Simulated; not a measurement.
# Screened interactions in PrO2 (Fm-3m)

How strongly is the local Coulomb interaction screened in PrO2 (Fm-3m)?

Calculated with an electronic-structure code; non-magnetic LDA, then constrained RPA, plane waves, PAW.

The database entry behind the starting cell differs from later determinations by our own check (0.1 to 0.3 % short, probably kX units), so it need not match the best structure at ambient conditions.

## 1. Starting point

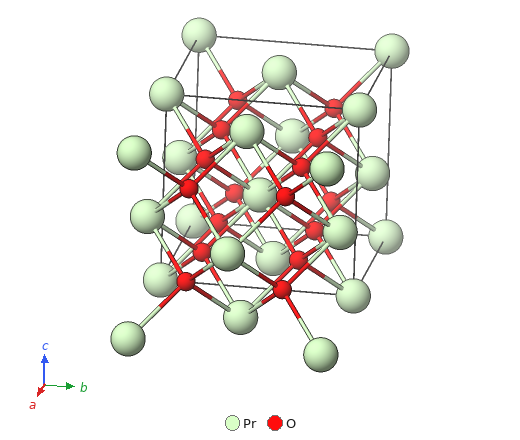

The cell as given, slightly off an axis (praseodymium light green, oxygen red). 2×1×1 cells are drawn. This picture shows the conventional cell, with its axes. Some periodic images of atoms are drawn too.

The cell and positions come from the Crystallography Open Database and are kept as given unless a step says otherwise. The program's search for lower electronic states was switched off, so nothing shows that the state found is the lowest. Spin-orbit coupling is left out unless a step names it. The default PAW set here is soft_2. Its files were made with PBE.

## 2. LDA bands and orbital weights

This step: DFT, LDA, plane waves, PAW.

input.yaml

```yaml
crystal:
  lattice:
    - [-2.6905, -2.6905, 0.0]
    - [-2.6905, 0.0, -2.6905]
    - [0.0, -2.6905, -2.6905]
  atoms:
    - { symbol: Pr, position: [0.0, 0.0, 0.0] }
    - { symbol: O, position: [0.25, 0.25, 0.25] }
    - { symbol: O, position: [0.75, 0.75, 0.75] }
kpoints:
  mp_grid: { grid: [12, 12, 12] }
  band_path:
    path:
      - [[0.0, 0.0, 0.0], [0.5, 0.0, 0.5], [0.625, 0.25, 0.625]]
      - [[0.375, 0.375, 0.75], [0.0, 0.0, 0.0], [0.5, 0.5, 0.5], [0.5, 0.25, 0.75], [0.5, 0.0, 0.5]]
    npoints: 10
hamiltonian:
  xc: lda
scf:
  occupations: { method: gaussian, width: 0.08 }
  n_extra_bands: 21
  max_iter: 150
  lower_state_search: "off"
output:
  eigenvalues: true
  fatbands: true
  write_density: true
  write_potential: true
  elf: true
  volumetric_format: npy
```

On the command line:

```bash
dft run input.yaml --threads 8 --pin off --max-ram 14745MiB --backend cpu --events-out ev --progress --plain --runs-dir out
```

Numbers of over 12 decimals in the logs are rounded to 6 here.

The log of the run:

```text
Pr: projections on atomic orbitals take those of the free atom [Kr 4d10] 4f3 5s2 5p6 5d0 6s2, of charge +0.00 (hamiltonian.pseudopotentials.projection_atoms); the dataset's partial waves leave at most 1.4e-3 of an orbital's norm unspanned inside its sphere
scf.n_extra_bands = 21 over 13 filled bands (N_el = 25.0): the run solves 34 bands
Engine: dft, aarch64-unknown-linux-gnu
Pseudopotentials: kind: paw
Pseudopotential: Pr, paw, valence charge 13, recommended cutoff 420 eV (normal), Pr.paw
Pseudopotential: O, paw, valence charge 6, recommended cutoff 420 eV (normal), O.paw
Functional definition: SPW92
  exchange = slater_x
  correlation = pw_c
Crystal: 3 atoms, lattice volume = 38.952 Å³
Basis set: ecut = 420 eV, 749 PW (Γ)
Bands: 34, of which v1, the nominal top of the filled ones, is band 13 counted from 1 (12 counted from 0)
Symmetry: 48 space group operations
Space group: Fm-3m (ITA 225), of the structure as read, at distance tolerance 3.4e-5 Å
k-points: 72 of 1728
Non-local potential: Pr, projectors of the file, l = 0: 3, l = 1: 2, l = 2: 2, l = 3: 3
Non-local potential: O, projectors of the file, l = 0: 2, l = 1: 2, l = 2: 1
PAW form: soft (Blöchl's): semilocal exchange-correlation on the pseudo side does not see the compensation charge
PAW frozen core: Pr, regenerated for the run's functional, and the local potential with it (the file was generated under x = pbe(κ = 0.804, μ = 0.219515), c = pbe(β = 0.066725))
PAW frozen core: O, regenerated for the run's functional, and the local potential with it (the file was generated under x = pbe(κ = 0.804, μ = 0.219515), c = pbe(β = 0.066725))
PAW one-centre angular grid: Pr, 590 points (default); XC on 64 Gauss nodes
PAW one-centre angular grid: O, 110 points (default); XC on 64 Gauss nodes
Initial density: superposition of atomic densities (neutral atoms: chi_scale 0, normalization atom), corrected by the library's trained network
Initial wavefunctions: pseudopotential atomic-orbital guess
Functional: x = slater, c = lda
SCF iter   1: F=—  HF=-7867.460809 eV  |F-HF|=—  |Δ(HF+E_count)|=         —  Δρ=3.66e-2  dr2=5.47e-1  ethr=1.77e-3  ⟨swp⟩=5.1  Hψ=11620  notcnv=0  defer=258
preconditioner: auto → LDOS  [metal: Δε(μ)=0.003 eV  Ē_g=19.744 eV  σ=0.080 eV  W_gap=0.02  n_scr=14 (ndim 8)  ℏωp=28.5 eV  f_vac=0.039  D(μ)=16.88/eV (n_scr^D=458)  β→1.0]
SCF iter   2: F=—  HF=-7867.617050 eV  |F-HF|=—  |Δ(HF+E_count)|=   1.56e-1  Δρ=6.19e-2  dr2=1.40e0  ethr=1.77e-3  ⟨swp⟩=2.4  Hψ=4340  notcnv=0  defer=742  recentre
SCF iter   3: F=—  HF=-7867.410441 eV  |F-HF|=—  |Δ(HF+E_count)|=   2.07e-1  Δρ=2.22e-3  dr2=1.45e-3  ethr=1.77e-3  ⟨swp⟩=2.3  Hψ=3362  notcnv=0  defer=729
SCF iter   4: F=—  HF=-7867.410245 eV  |F-HF|=—  |Δ(HF+E_count)|=   1.96e-4  Δρ=8.33e-4  dr2=2.59e-4  ethr=5.80e-6  ⟨swp⟩=2.1  Hψ=2416  notcnv=0  defer=741
SCF iter   5: F=—  HF=-7867.410241 eV  |F-HF|=—  |Δ(HF+E_count)|=   4.64e-6  Δρ=2.32e-4  dr2=2.27e-5  ethr=1.03e-6  ⟨swp⟩=1.0  Hψ=1705  notcnv=0  defer=741
SCF iter   6: F=—  HF=-7867.410238 eV  |F-HF|=—  |Δ(HF+E_count)|=   2.59e-6  Δρ=3.90e-5  dr2=7.19e-7  ethr=9.08e-8  ⟨swp⟩=1.4  Hψ=2529  notcnv=0  defer=736
SCF iter   7: F=—  HF=-7867.410238 eV  |F-HF|=—  |Δ(HF+E_count)|=   4.90e-8  Δρ=2.55e-5  dr2=2.65e-7  ethr=4.00e-10  ⟨swp⟩=7.2  Hψ=11512  notcnv=0
SCF iter   8: F=-7867.410238 eV  HF=-7867.410238 eV  |F-HF|=3.66e-8  |Δ(HF+E_count)|=   1.80e-8  Δρ=9.20e-6  dr2=3.69e-8  ethr=4.00e-10  ⟨swp⟩=2.0  Hψ=3664  notcnv=0
SCF 1 converged in 8 iterations: F = -7867.410238 eV  dr2 = 3.69e-8
  greatest PAW one-centre occupation: 0.966 electrons in one spin orbital (limit 2), on the Pr atom at site 0 (counted from 0), in its partial waves of l = 0
NSCF: frozen V_eff on 62 k-points
SCF converged after 8 iterations
Free energy (F): -7867.410238 eV
Harris-Foulkes:  -7867.410238 eV  (|F-HF|=3.66e-8)
Internal energy: -7867.356556 eV  (E = F + TS)
E sigma→0 (E₀):  -7867.383397 eV
Entropy (-TS):   -0.053682 eV (-17.894 meV/atom)
Fermi energy:    12.549541 eV
--- Per-component energies (eV) ---
  E_band       = 30.943473
  E_kinetic    = 711.281743
  E_local      = -1049.187431  (includes V_loc(G=0)·N_el)
  E_nonlocal   = 140.147726
  E_hartree    = 368.598929
  E_xc         = -376.844957
  E_vxc        = -444.047926  (∫ρ·V_xc dr)
  E_paw        = -5743.931068  (= ΣΔE_a)
  E_vpaw       = -64.454378  (= ΣTr[D̂ρ^β])
  E_aug_tail   = 0.005029  (compensation charges beyond the density's cutoff)
  E_ewald      = -1918.190864
  E_core_change = 0.764336  (= ΣΔE_core)
  E_smearing   = -0.053682  (= −TS)
  E_closure    = 0.000000  (closes the sum)
  Σ components = -7867.410238   (vs F -7867.410238, Δ=0.00e0)
--- Band table (eV; the first three rows and the last of 72) ---
  k-point 0: bands = [... 9 lower, 10.2030, 10.2030, 10.2030, 12.7151, 12.7151, 12.7151, 12.9363, 13.4620, ... 17 higher]
  k-point 1: bands = [... 9 lower, 10.1339, 10.1764, 10.1764, 12.7106, 12.7106, 12.7157, 12.9460, 13.3944, ... 17 higher]
  k-point 2: bands = [... 9 lower, 9.9656, 10.1083, 10.1083, 12.6958, 12.6958, 12.7172, 12.9739, 13.2295, ... 17 higher]
  k-point 71: bands = [... 9 lower, 9.7287, 10.0845, 10.2044, 12.5549, 12.6393, 12.6393, 12.8563, 12.8617, ... 17 higher]
```

It took 1.6 s on 8 threads of Arm Neoverse V1, shared host; peak memory 0.42 GiB.

Reading the cycles: dr2 is the Hartree energy of the density residual (eV), the measure of convergence; HF is the Harris–Foulkes estimate of the energy, which meets the free energy F at convergence.

Electronic bands along the path, in eV, zero at the Fermi level:

```tsv
point	band 9	band 10	band 11	band 12	band 13	band 14	band 15	band 16
Γ	-5.61	-2.35	-2.35	-2.35	0.17	0.17	0.17	0.39
X	-3.02	-2.47	-2.47	-2.36	-0.09	0.05	0.05	0.21
U	-3.12	-3.09	-2.50	-2.02	0.01	0.08	0.08	0.22
jump to K	-3.12	-3.09	-2.50	-2.02	0.01	0.08	0.08	0.22
Γ	-5.61	-2.35	-2.35	-2.35	0.17	0.17	0.17	0.39
L	-3.08	-2.99	-2.57	-2.57	-0.07	0.07	0.07	0.17
W	-2.82	-2.82	-2.47	-2.35	0.01	0.09	0.09	0.31
X	-3.02	-2.47	-2.47	-2.36	-0.09	0.05	0.05	0.21
```

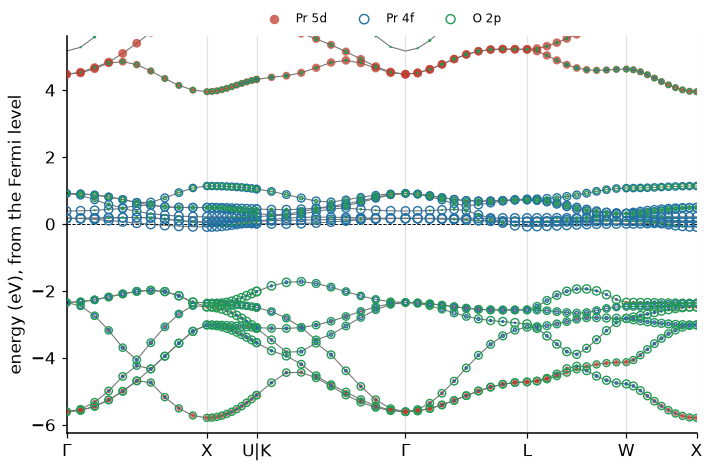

Electronic bands along the path; dots are coloured as in the legend, and their area grows with the weight.

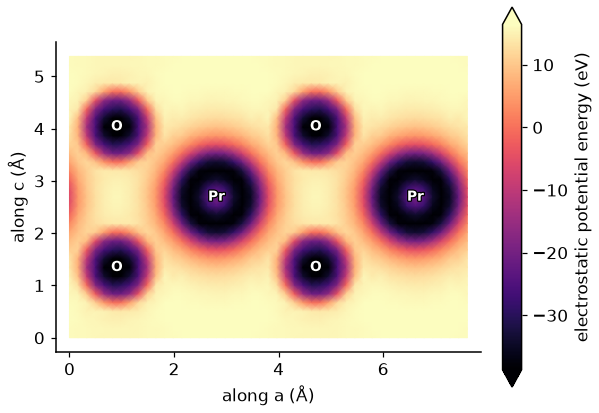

Electrostatic potential energy in the ac plane of a cell with a along [110], b along [-110] and c along [001] of the cube at fractional y = 0.000, with atoms of Pr and O within 0.2 Å of it. With pseudopotentials it is smooth inside the atoms' cores, unlike the true potential. The map starts off the cell's origin, so that atoms lie inside it.

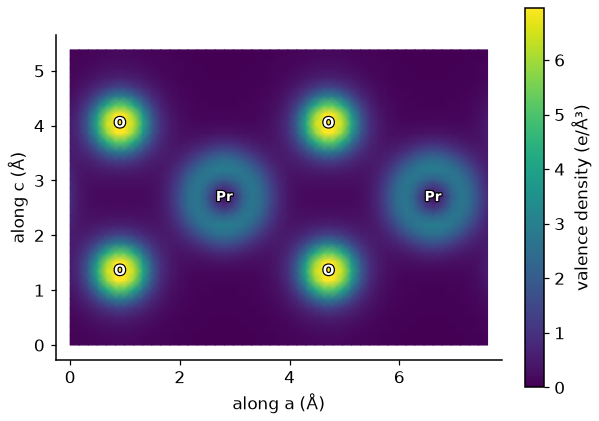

Valence density in the ac plane of a cell with a along [110], b along [-110] and c along [001] of the cube at fractional y = 0.000, with atoms of Pr and O within 0.2 Å of it. It is the smooth field of the valence electrons, not physical close to the nuclei. The map starts off the cell's origin, so that atoms lie inside it.

## 3. Constrained RPA: Pr f, bands v1 to c6, 6×6×6 mesh, medium accuracy

Constrained RPA screens the interaction with every transition except those inside the target bands, which a later many-body model would treat itself.

This step: constrained RPA on LDA, plane waves, PAW.

input.yaml, the sections that differ from step 2:

```yaml
kpoints:
  mp_grid: { grid: [12, 12, 12] }
output:
  crpa:
    kmesh: [6, 6, 6]
    target_bands: [v1, c6]
    projections: [{ species: Pr, l: f, shell: 4 }]
  local_orbitals:
    kmesh: [6, 6, 6]
    orbitals: [{ species: Pr, l: f, shell: 4 }]
    window: { bands: [v1, c6] }
    seedname: lo
# crystal, hamiltonian, scf: as in step 2
```

The log of the run:

```text
[...]
Crystal: 3 atoms, lattice volume = 38.952 Å³
Basis set: ecut = 420 eV, 749 PW (Γ)
Bands: 34, of which v1, the nominal top of the filled ones, is band 13 counted from 1 (12 counted from 0)
Symmetry: 48 space group operations
[...]
k-points: 72 of 1728
[...]
SCF iter   1: F=—  HF=-7867.460808 eV  |F-HF|=—  |Δ(HF+E_count)|=         —  Δρ=3.66e-2  dr2=5.47e-1  ethr=1.77e-3  ⟨swp⟩=5.1  Hψ=11620  notcnv=0  defer=258
[...]
SCF iter   8: F=-7867.410238 eV  HF=-7867.410238 eV  |F-HF|=3.65e-8  |Δ(HF+E_count)|=   1.80e-8  Δρ=9.20e-6  dr2=3.68e-8  ethr=4.00e-10  ⟨swp⟩=2.0  Hψ=3664  notcnv=0
SCF 1 converged in 8 iterations: F = -7867.410238 eV  dr2 = 3.68e-8
[...]
NSCF: frozen V_eff on 19 k-points
[...]
cRPA screening: q 1/216
cRPA screening: q 2/216
cRPA screening: q 10/216 (q-point 3)
cRPA screening: q 18/216 (q-point 4)
cRPA screening: q 22/216 (q-point 8)
cRPA screening: q 28/216 (q-point 9)
cRPA screening: q 52/216 (q-point 10)
cRPA screening: q 76/216 (q-point 11)
cRPA screening: q 100/216 (q-point 12)
cRPA screening: q 112/216 (q-point 15)
cRPA screening: q 118/216 (q-point 16)
cRPA screening: q 142/216 (q-point 17)
cRPA screening: q 154/216 (q-point 22)
cRPA screening: q 157/216 (q-point 52)
cRPA screening: q 181/216 (q-point 53)
cRPA screening: q 205/216 (q-point 59)
SCF converged after 8 iterations
Free energy (F): -7867.410238 eV
[...]
Internal energy: -7867.356556 eV  (E = F + TS)
E sigma→0 (E₀):  -7867.383397 eV
Entropy (-TS):   -0.053682 eV (-17.894 meV/atom)
Fermi energy:    12.549541 eV
[...]
--- Band table (eV; the first three rows and the last of 72) ---
  k-point 0: bands = [... 9 lower, 10.2030, 10.2030, 10.2030, 12.7151, 12.7151, 12.7151, 12.9363, 13.4620, ... 17 higher]
  k-point 1: bands = [... 9 lower, 10.1339, 10.1764, 10.1764, 12.7106, 12.7106, 12.7157, 12.9460, 13.3944, ... 17 higher]
  k-point 2: bands = [... 9 lower, 9.9656, 10.1083, 10.1083, 12.6958, 12.6958, 12.7172, 12.9739, 13.2295, ... 17 higher]
  k-point 71: bands = [... 9 lower, 9.7287, 10.0845, 10.2044, 12.5549, 12.6393, 12.6393, 12.8563, 12.8617, ... 17 higher]
--- cRPA (band scheme, projected local orbitals): target bands 13..19 (1-based), 7 Wannier function(s), 6×6×6 mesh, 38 bands' worth read of 43 solved, ecut_chi 136.0 eV, v(q+G=0) probe_charge, pair densities all_electron ---
  bands read: the sum over 38 bands ends inside a degenerate multiplet in 11 slots, whose members it reads at an even weight; the widest, k=0: bands 38 to 40 (counted from 1) at 1/3 each
  χ-basis size per q: N_G = 136..150
  window electrons = 1.0000, filled by tetrahedron_uncorrected; constrained ε̄⁻¹(q = 0, 0) head = 0.124151; min gauge Gram eig = 0.6519
  Kanamori averages over each shell's own Wannier functions (sites counted from 0, functions from 1):
    Site 0, 4F, 7 of 7 f orbitals (Wannier functions 1, 2, 3, 4, 5, 6, 7; wannier90's mr 1, 2, 3, 4, 5, 6, 7):
      screened: U = 3.2658 eV, U' = 2.2499 eV, J = 0.4763 eV
      screened f-shell averages: U_bar = F0 = 2.3951 eV, J_bar = 0.6214 eV
      screened, to within: U = 8.0e-3 eV, U' = 8.0e-3 eV, J = 7.6e-4 eV
      screened f-shell averages, to within: U_bar = 6.7e-3 eV, J_bar = 9.9e-4 eV
      bare: V = 24.0388 eV, V' = 22.6302 eV, J = 0.6471 eV
      bare f-shell averages: V_bar = F0 = 22.8314 eV, J_bar = 0.8484 eV
  Hermiticity witness max|P − P†| over intra, direct and exchange elements: 2.13e-14 eV (screened), 7.11e-15 eV (bare)
  Reality witness max|Im| over intra, direct and exchange elements: 2.20e-17 eV (screened), 8.52e-19 eV (bare)
```

The job ended after 4.1 min (8 threads; peak memory 0.77 GiB; 30 min of CPU time).

This step gave:

```
U                                                 : 3.266 eV
U prime (inter-orbital)                           : 2.250 eV
J                                                 : 0.4763 eV
bare V                                            : 24.04 eV
bare J                                            : 0.6471 eV
stated bound on U                                 : 0.007957 eV
U over bare V                                     : 0.1359
electrons in the window                           : 1.000
head of the constrained inverse dielectric matrix : 0.1242
least eigenvalue of the projection's overlap      : 0.6519
target functions                                  : 7
bands in the sums                                 : 38
r.m.s. miss of the model bands                    : 0.001066 eV
width of the target bands                         : 1.219 eV
weight of the projected orbitals in the window    : 0.8840
```

On the Pr f shell, screening brings the on-site interaction from 24.0 eV down to U = 3.27 eV.

Kanamori averages over each shell's functions. Crpa shells, by row:

```tsv
site	element	shell	orbitals	U (eV)	U' (eV)	J (eV)	bare V (eV)	bare V' (eV)	bare J (eV)	bound on U (eV)
1	Pr	4F	7	3.266	2.25	0.4763	24.04	22.63	0.6471	0.007957
```

Density-density elements U_iijj, eV. U matrix, by row:

```tsv
orbital	Pr1 fz3	Pr1 fxz2	Pr1 fyz2	Pr1 fz(x2-y2)	Pr1 fxyz	Pr1 fx(x2-3y2)	Pr1 fy(3x2-y2)
Pr1 fz3	3.166	2.586	2.586	2.303	2.122	1.915	1.915
Pr1 fxz2	2.586	3.465	2.294	2.406	2.214	2.008	2.028
Pr1 fyz2	2.586	2.294	3.465	2.406	2.214	2.028	2.008
Pr1 fz(x2-y2)	2.303	2.406	2.406	3.173	2.269	2.345	2.345
Pr1 fxyz	2.122	2.214	2.214	2.269	2.665	2.177	2.177
Pr1 fx(x2-3y2)	1.915	2.008	2.028	2.345	2.177	3.463	2.902
Pr1 fy(3x2-y2)	1.915	2.028	2.008	2.345	2.177	2.902	3.463
```

Exchange elements U_ijji, eV. J matrix, by row:

```tsv
orbital	Pr1 fz3	Pr1 fxz2	Pr1 fyz2	Pr1 fz(x2-y2)	Pr1 fxyz	Pr1 fx(x2-3y2)	Pr1 fy(3x2-y2)
Pr1 fz3	-	0.334	0.334	0.747	0.662	0.378	0.378
Pr1 fxz2	0.334	-	0.598	0.507	0.443	0.453	0.464
Pr1 fyz2	0.334	0.598	-	0.507	0.443	0.464	0.453
Pr1 fz(x2-y2)	0.747	0.507	0.507	-	0.312	0.588	0.588
Pr1 fxyz	0.662	0.443	0.443	0.312	-	0.531	0.531
Pr1 fx(x2-3y2)	0.378	0.453	0.464	0.588	0.531	-	0.281
Pr1 fy(3x2-y2)	0.378	0.464	0.453	0.588	0.531	0.281	-
```

Projected local orbitals of the target window. The electronic bands at the labelled points (eV, zero at the Fermi level; # counts the bands kept):

```tsv
point	#1	#2	#3	#4
Γ	0.17	0.17	0.17	0.39
X	-0.09	0.05	0.05	0.21
U	0.01	0.08	0.08	0.22
jump to K	0.01	0.08	0.08	0.22
Γ	0.17	0.17	0.17	0.39
L	-0.07	0.07	0.07	0.17
W	0.00	0.09	0.09	0.31
X	-0.09	0.05	0.05	0.21
```

The same for Kohn-Sham, solved directly:

```tsv
point	#1	#2	#3	#4
Γ	0.17	0.17	0.17	0.39
X	-0.09	0.05	0.05	0.21
U	0.01	0.08	0.08	0.22
K	0.01	0.08	0.08	0.22
Γ	0.17	0.17	0.17	0.39
L	-0.07	0.07	0.07	0.17
W	0.01	0.09	0.09	0.31
X	-0.09	0.05	0.05	0.21
```

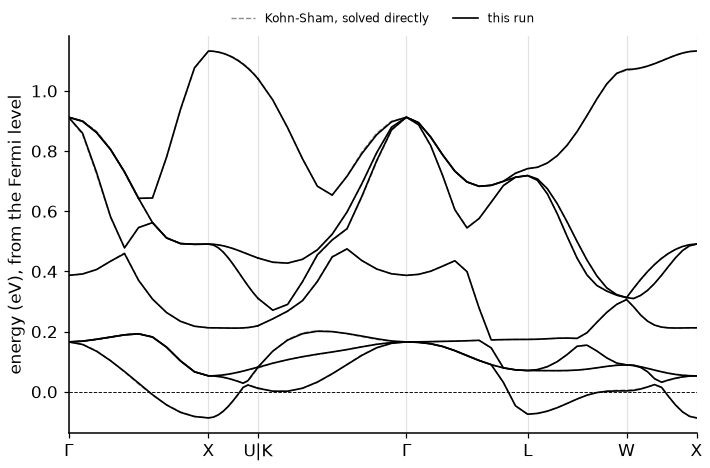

Electronic bands along the path; dashed: Kohn-Sham, solved directly.

Onsite levels, by row:

```tsv
orbital	level less Fermi level (eV)
Pr1 fz3	0.3095
Pr1 fxz2	0.2553
Pr1 fyz2	0.2553
Pr1 fz(x2-y2)	0.2228
Pr1 fxyz	0.7593
Pr1 fx(x2-3y2)	0.277
Pr1 fy(3x2-y2)	0.277
```

Largest distinct elements between sites. Hoppings, by row:

```tsv
from	to	cell	distance (Å)	t (eV)
Pr1 fy(3x2-y2)	Pr1 fy(3x2-y2)	0 0 -1	3.805	0.0558
Pr1 fy(3x2-y2)	Pr1 fz3	-1 1 0	3.805	0.0508
Pr1 fyz2	Pr1 fxz2	1 0 0	3.805	0.0485
Pr1 fxz2	Pr1 fxz2	0 -1 1	3.805	0.0471
Pr1 fz3	Pr1 fz3	1 -1 0	3.805	0.0439
Pr1 fyz2	Pr1 fy(3x2-y2)	1 0 -1	3.805	0.0429
Pr1 fz(x2-y2)	Pr1 fz(x2-y2)	1 0 0	3.805	-0.0379
Pr1 fz3	Pr1 fz3	1 -1 -1	5.381	0.0365
Pr1 fz3	Pr1 fxyz	1 0 0	3.805	-0.0344
Pr1 fxz2	Pr1 fz(x2-y2)	-1 0 1	3.805	0.032
Pr1 fx(x2-3y2)	Pr1 fyz2	-1 0 0	3.805	-0.0293
Pr1 fxyz	Pr1 fy(3x2-y2)	-1 0 1	3.805	-0.0272
```

[end of part 1 of 2]

[Paths, hosts, dates, memory and timing lines, banners, echoed tables and standing remarks are left out of the program output.]

[Logs are printed without paths, hosts, clocks, repeated set-up lines and the standing remarks that a program may print on its own settings, such as how far it seeks lower states.]

[Runs of the session that timed out or met a known fault of the program may be left out.]

[Hosts, paths, dates, database ids (printed as entryN), source tags and the programs' standing remarks are cut or masked in the printed files.]
